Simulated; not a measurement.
# MgSiP2: the cost of one run

Computed with an electronic-structure code (DFT PBE, scalar-relativistic, plane waves, PAW, unless a step's input says otherwise).

3 further runs of the same task are left out: 3 set aside as unsound or not needed.

### 1 The system as given

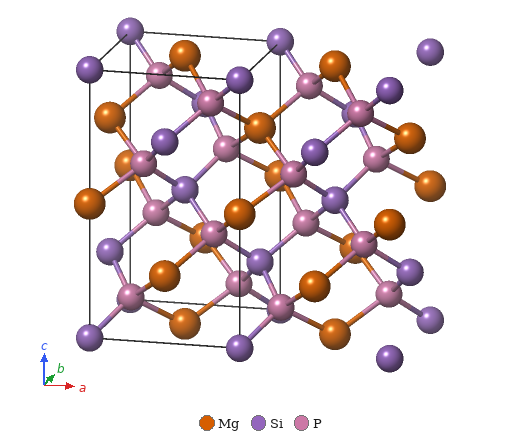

Start, viewed slightly off an axis; magnesium orange, silicon purple, phosphorus pink. 2×1×1 cells are drawn. Atoms on the faces are drawn again on the opposite ones.

As a file:

```xyz
16
Lattice="-5.7498 0.0000 0.0000 0.0000 -5.7498 0.0000 0.0000 0.0000 10.2614" Properties=species:S:1:pos:R:3 pbc="T T T"
Mg    0.0000    0.0000    5.1307
Mg   -2.8749   -2.8749    0.0000
Mg    0.0000   -2.8749    7.6960
Mg   -2.8749   -5.7498    2.5653
Si   -2.8749   -2.8749    5.1307
Si    0.0000    0.0000    0.0000
Si   -2.8749    0.0000    7.6960
Si   -5.7498   -2.8749    2.5653
P    -1.6802   -1.4374    6.4134
P    -4.5551   -4.3123    1.2827
P    -4.3123   -1.1947    8.9787
P    -1.4374   -4.0696    3.8480
P    -1.1947   -1.4374    1.2827
P    -4.0696   -4.3123    6.4134
P    -4.3123   -1.6802    3.8480
P    -1.4374   -4.5551    8.9787
```

It is built from the cell relaxed beforehand with the same method (21.20 Å³/atom).

### 2 The reference: the undisturbed cell on the scan's mesh

Contents of input.yaml:

```yaml
crystal:
  lattice:
    - [-5.7497527706, 0.0, 0.0]
    - [0.0, -5.7497527706, 0.0]
    - [0.0, 0.0, 10.261388425]
  atoms:
    - { symbol: Mg, position: [0.0, 0.0, 0.5] }
    - { symbol: Mg, position: [0.5, 0.5, 0.0] }
    - { symbol: Mg, position: [0.0, 0.5, 0.75] }
    - { symbol: Mg, position: [0.5, 1.0, 0.25] }
    - { symbol: Si, position: [0.5, 0.5, 0.5] }
    - { symbol: Si, position: [0.0, 0.0, 0.0] }
    - { symbol: Si, position: [0.5, 0.0, 0.75] }
    - { symbol: Si, position: [1.0, 0.5, 0.25] }
    - { symbol: P, position: [0.2922216815, 0.25, 0.625] }
    - { symbol: P, position: [0.7922216815, 0.75, 0.125] }
    - { symbol: P, position: [0.75, 0.2077783185, 0.875] }
    - { symbol: P, position: [0.25, 0.7077783185, 0.375] }
    - { symbol: P, position: [0.2077783185, 0.25, 0.125] }
    - { symbol: P, position: [0.7077783185, 0.75, 0.625] }
    - { symbol: P, position: [0.75, 0.2922216815, 0.375] }
    - { symbol: P, position: [0.25, 0.7922216815, 0.875] }
basis:
  ecutwfc: 420
kpoints:
  mp_grid: { grid: [5, 5, 3] }
hamiltonian:
  xc: pbe
scf:
  occupations: { method: gaussian, width: 0.05 }
output:
  forces: true
  stress: true
  eigenvalues: true
```

On the command line:

```
dft run input.yaml --threads 2 --pin off --max-ram 5120MiB --backend cpu --events-out ev --progress --plain --runs-dir out
```

What time and memory should one allow on 2 threads of Intel Xeon Platinum 8488C (Sapphire Rapids), shared host?

About 6.2 s, with a peak of 0.71 GiB.
